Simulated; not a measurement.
# CH9N3Ti: single points with varied inputs

How do the results and run time of CH9N3Ti respond when the settings are drawn wide?

The runs use an electronic-structure code, Gaussian basis; the settings change from run to run.

**1. The relaxed structure**

The geometry comes from an earlier relaxation with PBE0-D4 in a triple-zeta def2 set; it is a stationary point, not always the lowest conformer.

SMILES `[CH3][Ti]([NH2])([NH2])[NH2]`, 14 atoms, charge 0, spin multiplicity 1.

Atoms are counted from 1 here; the program's logs count them from 0.

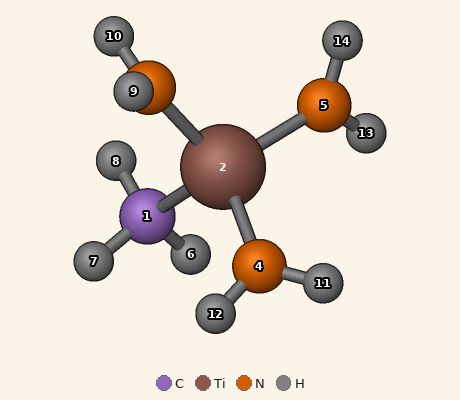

The geometry (carbon purple, titanium brown, nitrogen orange, hydrogen grey); atoms are numbered from 1 in the order of the file.

**2. wB97X/def2-mTZVP**

Input file in.yaml:

```yaml
crystal:
  periodic: [false, false, false]
  atoms:
    - {symbol: C, position_ang: [-1.453078, 1.128708, -0.082336]}
    - {symbol: Ti, position_ang: [0.192043, -0.152368, 0.013241]}
    - {symbol: N, position_ang: [1.338511, 0.472394, 1.373545]}
    - {symbol: N, position_ang: [-0.440437, -1.883994, 0.408928]}
    - {symbol: N, position_ang: [1.055333, -0.117928, -1.662657]}
    - {symbol: H, position_ang: [-2.070433, 0.897605, -0.957114]}
    - {symbol: H, position_ang: [-2.073348, 1.025848, 0.814583]}
    - {symbol: H, position_ang: [-1.124987, 2.171072, -0.157262]}
    - {symbol: H, position_ang: [1.672139, -0.042855, 2.174871]}
    - {symbol: H, position_ang: [1.653819, 1.432391, 1.425617]}
    - {symbol: H, position_ang: [-0.284647, -2.727093, -0.123824]}
    - {symbol: H, position_ang: [-1.063531, -2.075659, 1.182717]}
    - {symbol: H, position_ang: [0.563653, -0.263947, -2.534810]}
    - {symbol: H, position_ang: [2.022062, 0.106825, -1.846599]}
basis:
  gaussian: {orbitals: def2-mTZVP}
hamiltonian: {xc: {name: wB97X}}
output: {forces: true}
```

Started as:

```sh
$ dft run in.yaml --threads 4 --pin off --events-out ev --progress --plain --max-ram 11315MiB
```

Standard output (excerpt; [...] marks lines left out):

```text
Functional definition: wB97X
  name "wB97X"
  cite "Chai & Head-Gordon, J. Chem. Phys. 128, 084106 (2008) doi:10.1063/1.2834918"
  cite "Becke, J. Chem. Phys. 107, 8554 (1997) doi:10.1063/1.475007"
[...]
  # The coefficients of nought are those of the uniform gas.
[...]
      + exact_x_lr(omega)
[...]
      + integral(e_c_pw_opposite_spin*poly(b97_u_opposite, 1, cos1, cos2, cos3, cos4))
1304 factors; integrals over basis functions are off by at most 1.1e-3 eV
371 factors; integrals over basis functions are off by at most 5.8e-6 eV
[...]
mean field -28771.15718550 eV, -1057.3205247763 hartree, gradient 3.0e-5 eV, S^2 0.000000; 0 other end points of the search recorded, 0 dependent functions left out
[...]
reference -28771.15714705 eV, -1057.3205233633 hartree; 29, 29 occupied and 107, 107 virtual orbitals, 1304 factors
Total energy: -28771.15714705 eV, -1057.3205233633 hartree
Atom 0 at    -1.453078     1.128708    -0.082336 Å, force     0.022634    -0.017488     0.001380 eV/Å
Atom 1 at     0.192043    -0.152368     0.013241 Å, force    -0.063211     0.049086    -0.003245 eV/Å
Atom 2 at     1.338511     0.472394     1.373545 Å, force     0.043237     0.030538     0.024950 eV/Å
Atom 3 at    -0.440437    -1.883994     0.408928 Å, force    -0.015909    -0.046076     0.032843 eV/Å
Atom 4 at     1.055333    -0.117928    -1.662657 Å, force     0.012398    -0.016109    -0.055656 eV/Å
Atom 5 at    -2.070433     0.897605    -0.957114 Å, force    -0.009238     0.043216     0.039985 eV/Å
Atom 6 at    -2.073348     1.025848     0.814583 Å, force    -0.010239     0.035728    -0.046765 eV/Å
Atom 7 at    -1.124987     2.171072    -0.157262 Å, force    -0.056529    -0.019649     0.002348 eV/Å
Atom 8 at     1.672139    -0.042855     2.174871 Å, force     0.033815    -0.041724     0.070222 eV/Å
Atom 9 at     1.653819     1.432391     1.425617 Å, force     0.032633     0.080995     0.027823 eV/Å
Atom 10 at    -0.284647    -2.727093    -0.123824 Å, force     0.012769    -0.076959    -0.041807 eV/Å
Atom 11 at    -1.063531    -2.075659     1.182717 Å, force    -0.061465    -0.036980     0.056678 eV/Å
Atom 12 at     0.563653    -0.263947    -2.534810 Å, force    -0.025145    -0.001455    -0.088223 eV/Å
Atom 13 at     2.022062     0.106825    -1.846599 Å, force     0.084249     0.016876    -0.020533 eV/Å
Dipole moment:     0.190341    -0.148210     0.011091 e Å
```

It took 7 s on 4 threads of Arm Neoverse V1, shared host; peak memory 0.47 GiB.

Largest force 0.092 eV/Å, dipole 1.16 D.

**3. LC-wPBE/6-31G***

Set apart from the defaults: charge +1, multiplicity 2, a grid of angular degree 23, a point charge of 2.00 e beside it.

Edit in.yaml of step 2 so:

```diff
@@ -18,4 +18,5 @@
 basis:
-  gaussian: {orbitals: def2-mTZVP}
-hamiltonian: {xc: {name: wB97X}}
-output: {forces: true}
+  gaussian: {orbitals: "6-31G*", final_grid: {core_spheres: 8, valence_spheres: 7, degree: 23}, point_charges: [{charge: 2.00, position_ang: [6.943, 0.093, -0.489]}]}
+total_charge: 1
+magnetization: {spin_polarized: true, initial_magnetization: 1}
+hamiltonian: {xc: {name: LC-wPBE}}
```

Launched as before.

Standard output (excerpt; [...] marks lines left out):

```text
Functional definition: LC-wPBE
  name "LC-wPBE"
  cite "Vydrov & Scuseria, J. Chem. Phys. 125, 234109 (2006) doi:10.1063/1.2409292"
  cite "Heyd & Scuseria, J. Chem. Phys. 120, 7274 (2004) doi:10.1063/1.1668634"
  cite "Ernzerhof & Perdew, J. Chem. Phys. 109, 3313 (1998) doi:10.1063/1.476928"
  cite "Perdew, Burke & Ernzerhof, Phys. Rev. Lett. 77, 3865 (1996) doi:10.1103/PhysRevLett.77.3865"
  parent pbe
[...]
1521 factors; their error is unknown
439 factors; integrals over basis functions are off by at most 2.2e-5 eV
[...]
mean field -28748.12816384 eV, -1056.4742238400 hartree, gradient 2.6e-5 eV, S^2 0.753158; 4 other end points of the search recorded, 0 dependent functions left out
reference -28748.12816385 eV, -1056.4742238405 hartree; 29, 28 occupied and 85, 86 virtual orbitals, 1521 factors
Total energy: -28748.12816385 eV, -1056.4742238405 hartree
```

It took 6 s on 4 threads of Arm Neoverse V1, shared host; peak memory 0.41 GiB.

⟨S²⟩ 0.753.

**4. CAM-B3LYP/6-31G**

This run has unrestricted orbitals.

Edit in.yaml of step 3 so:

```diff
@@ -18,5 +18,5 @@
 basis:
-  gaussian: {orbitals: "6-31G*", final_grid: {core_spheres: 8, valence_spheres: 7, degree: 23}, point_charges: [{charge: 2.00, position_ang: [6.943, 0.093, -0.489]}]}
-total_charge: 1
-magnetization: {spin_polarized: true, initial_magnetization: 1}
-hamiltonian: {xc: {name: LC-wPBE}}
+  gaussian: {orbitals: 6-31G}
+magnetization: {spin_polarized: true, initial_magnetization: 0}
+hamiltonian: {xc: {name: CAM-B3LYP}}
+output: {forces: true}
```

Launched as before.

Standard output (excerpt; [...] marks lines left out):

```text
Functional definition: CAM-B3LYP
  name "CAM-B3LYP"
  cite "Yanai, Tew & Handy, Chem. Phys. Lett. 393, 51 (2004) doi:10.1016/j.cplett.2004.06.011"
  cite "Iikura, Tsuneda, Yanai & Hirao, J. Chem. Phys. 115, 3540 (2001) doi:10.1063/1.1383587"
  cite "Becke, Phys. Rev. A 38, 3098 (1988) doi:10.1103/PhysRevA.38.3098"
  cite "Lee, Yang & Parr, Phys. Rev. B 37, 785 (1988) doi:10.1103/PhysRevB.37.785"
  cite "Vosko, Wilk & Nusair, Can. J. Phys. 58, 1200 (1980) doi:10.1139/p80-159"
[...]
  # Exact exchange under (alpha + beta erf(omega r))/r, Becke's under what is left of 1/r.
[...]
1215 factors; integrals over basis functions are off by at most 2.3e-4 eV
392 factors; integrals over basis functions are off by at most 3.0e-5 eV
[...]
Atom 4 at     1.055333    -0.117928    -1.662657 Å, force    -0.120166     0.059976     0.149776 eV/Å
Atom 5 at    -2.070433     0.897605    -0.957114 Å, force    -0.035993    -0.023347    -0.071595 eV/Å
Atom 6 at    -2.073348     1.025848     0.814583 Å, force    -0.041508    -0.019733     0.069630 eV/Å
Atom 7 at    -1.124987     2.171072    -0.157262 Å, force     0.036283     0.075192    -0.000401 eV/Å
Atom 8 at     1.672139    -0.042855     2.174871 Å, force     0.039318    -0.244252     0.113899 eV/Å
Atom 9 at     1.653819     1.432391     1.425617 Å, force     0.039985     0.262715    -0.090857 eV/Å
Atom 10 at    -0.284647    -2.727093    -0.123824 Å, force     0.149371    -0.125468    -0.190094 eV/Å
Atom 11 at    -1.063531    -2.075659     1.182717 Å, force    -0.140360     0.055621     0.236567 eV/Å
Atom 12 at     0.563653    -0.263947    -2.534810 Å, force    -0.216157    -0.071756    -0.164391 eV/Å
Atom 13 at     2.022062     0.106825    -1.846599 Å, force     0.251190     0.027050     0.101677 eV/Å
Dipole moment:     0.190077    -0.147995     0.011090 e Å
```

It took 4 s on 4 threads of Arm Neoverse V1, shared host; peak memory 0.36 GiB.

Largest force 0.281 eV/Å, dipole 1.16 D, ⟨S²⟩ 0.000.

**5. RPBE/6-31G**

Options: D3(BJ) with three-body dispersion, relativity set to none.

Edit in.yaml of step 4 so:

```diff
@@ -19,4 +19,3 @@
   gaussian: {orbitals: 6-31G}
-magnetization: {spin_polarized: true, initial_magnetization: 0}
-hamiltonian: {xc: {name: CAM-B3LYP}}
+hamiltonian: {xc: {name: RPBE}, dispersion: d3bjatm, pseudopotentials: {relativity: none}}
 output: {forces: true}
```

Same command.

Standard output (excerpt; [...] marks lines left out):

```text
Functional definition: RPBE
  name "RPBE"
  cite "Hammer, Hansen & Nørskov, Phys. Rev. B 59, 7413 (1999) doi:10.1103/PhysRevB.59.7413"
  cite "Perdew, Burke & Ernzerhof, Phys. Rev. Lett. 77, 3865 (1996) doi:10.1103/PhysRevLett.77.3865"
[...]
1215 factors; integrals over basis functions are off by at most 2.3e-4 eV
[...]
mean field -28767.62202739 eV, -1057.1906101120 hartree, gradient 1.3e-5 eV, S^2 0.000000; 0 other end points of the search recorded, 0 dependent functions left out
[...]
reference -28767.62212647 eV, -1057.1906137533 hartree; 29, 29 occupied and 54, 54 virtual orbitals, 1215 factors
Total energy: -28769.34279187 eV, -1057.2538470404 hartree
Atom 0 at    -1.453078     1.128708    -0.082336 Å, force     0.097757    -0.075970     0.005637 eV/Å
Atom 1 at     0.192043    -0.152368     0.013241 Å, force    -0.149467     0.116085    -0.008331 eV/Å
[...]
Atom 4 at     1.055333    -0.117928    -1.662657 Å, force    -0.005131     0.004860     0.124467 eV/Å
Atom 5 at    -2.070433     0.897605    -0.957114 Å, force    -0.187424    -0.116361    -0.328391 eV/Å
Atom 6 at    -2.073348     1.025848     0.814583 Å, force    -0.193415    -0.074426     0.336910 eV/Å
Atom 7 at    -1.124987     2.171072    -0.157262 Å, force     0.164799     0.359067    -0.021057 eV/Å
Atom 8 at     1.672139    -0.042855     2.174871 Å, force     0.150444    -0.416433     0.421770 eV/Å
Atom 9 at     1.653819     1.432391     1.425617 Å, force     0.137292     0.624120    -0.090357 eV/Å
Atom 10 at    -0.284647    -2.727093    -0.123824 Å, force     0.182141    -0.436014    -0.388234 eV/Å
Atom 11 at    -1.063531    -2.075659     1.182717 Å, force    -0.375029     0.011939     0.524872 eV/Å
Atom 12 at     0.563653    -0.263947    -2.534810 Å, force    -0.421664    -0.122609    -0.473066 eV/Å
Atom 13 at     2.022062     0.106825    -1.846599 Å, force     0.597552     0.128101     0.020458 eV/Å
Dipole moment:     0.208761    -0.162537     0.012177 e Å
```

It took 2 s on 4 threads of Arm Neoverse V1, shared host.

Largest force 0.645 eV/Å, dipole 1.27 D.

**6. MP2/cc-pVTZ-DK**

This run has atoms shaken by 0.15 Å, the search for lower states set to light.

Input file in.yaml:

```yaml
crystal:
  periodic: [false, false, false]
  atoms:
    - {symbol: C, position_ang: [-1.495273, 1.230781, -0.195227]}
    - {symbol: Ti, position_ang: [0.260178, 0.141077, 0.218538]}
    - {symbol: N, position_ang: [1.491853, 0.599400, 1.383347]}
    - {symbol: N, position_ang: [-0.614677, -1.685941, 0.341368]}
    - {symbol: N, position_ang: [0.845506, -0.195227, -1.437738]}
    - {symbol: H, position_ang: [-2.080722, 0.609764, -0.926254]}
    - {symbol: H, position_ang: [-2.024178, 0.937527, 0.985094]}
    - {symbol: H, position_ang: [-1.176875, 2.244417, -0.202393]}
    - {symbol: H, position_ang: [1.853580, -0.002619, 2.022633]}
    - {symbol: H, position_ang: [1.712429, 1.572268, 1.489104]}
    - {symbol: H, position_ang: [-0.338633, -2.423552, -0.185113]}
    - {symbol: H, position_ang: [-0.986311, -2.209966, 1.136187]}
    - {symbol: H, position_ang: [0.392314, -0.366062, -2.583032]}
    - {symbol: H, position_ang: [2.026425, 0.286022, -1.763557]}
basis:
  gaussian: {orbitals: cc-pVTZ-DK}
hamiltonian: {xc: {name: HF}}
correlation: {method: mp2}
scf: {lower_state_search: light}
output: {forces: true}
```

Launched as before.

Standard output (excerpt; [...] marks lines left out):

```text
Functional definition: HF
  name "HF"
  cite "Fock, Z. Phys. 61, 126 (1930) doi:10.1007/BF01340294"
  parent pbe
[...]
1923 factors; integrals over basis functions are off by at most 9.9e-4 eV
[...]
mean field -28825.00140547 eV, -1059.2992633632 hartree, gradient 4.5e-6 eV, S^2 0.000000; 0 other end points of the search recorded, 0 dependent functions left out
9 core orbitals not correlated: weight in the atoms' cores, before any rotation towards them, 1.000 or more for the frozen orbitals, at most 0.000 for the correlated occupied ones
reference -28825.00140547 eV, -1059.2992633632 hartree; 20, 20 occupied and 285, 285 virtual orbitals, 1923 factors
second order -35.63171608 eV of doubles, -0.00000000 eV of singles
[...]
Total energy: -28860.63312154 eV, -1060.6087047770 hartree
Relativity: scalar
[...]
Atom 4 at     0.845506    -0.195227    -1.437738 Å, force     4.344266     1.587807    -8.081549 eV/Å
Atom 5 at    -2.080722     0.609764    -0.926254 Å, force     0.628030     1.484614     0.473112 eV/Å
Atom 6 at    -2.024178     0.937527     0.985094 Å, force     1.489203     1.092745    -3.430013 eV/Å
Atom 7 at    -1.176875     2.244417    -0.202393 Å, force    -0.712515     1.064281    -0.664957 eV/Å
Atom 8 at     1.853580    -0.002619     2.022633 Å, force     1.601638    -1.700471     2.443681 eV/Å
Atom 9 at     1.712429     1.572268     1.489104 Å, force     0.459096     0.330679     0.530049 eV/Å
Atom 10 at    -0.338633    -2.423552    -0.185113 Å, force     1.470819    -2.317073    -2.719836 eV/Å
Atom 11 at    -0.986311    -2.209966     1.136187 Å, force    -0.205463     0.912655     0.320331 eV/Å
Atom 12 at     0.392314    -0.366062    -2.583032 Å, force     1.660696     0.656701     4.806523 eV/Å
Atom 13 at     2.026425     0.286022    -1.763557 Å, force    -4.633284    -2.054870     1.352459 eV/Å
Dipole moment:     0.553352     0.138373     0.004950 e Å
```

Run time: 23 s. Hardware: 4 threads of Arm Neoverse V1, shared host; peak memory 1.2 GiB.

Largest force 9.312 eV/Å, dipole 2.74 D.

[end of part 1 of 2]
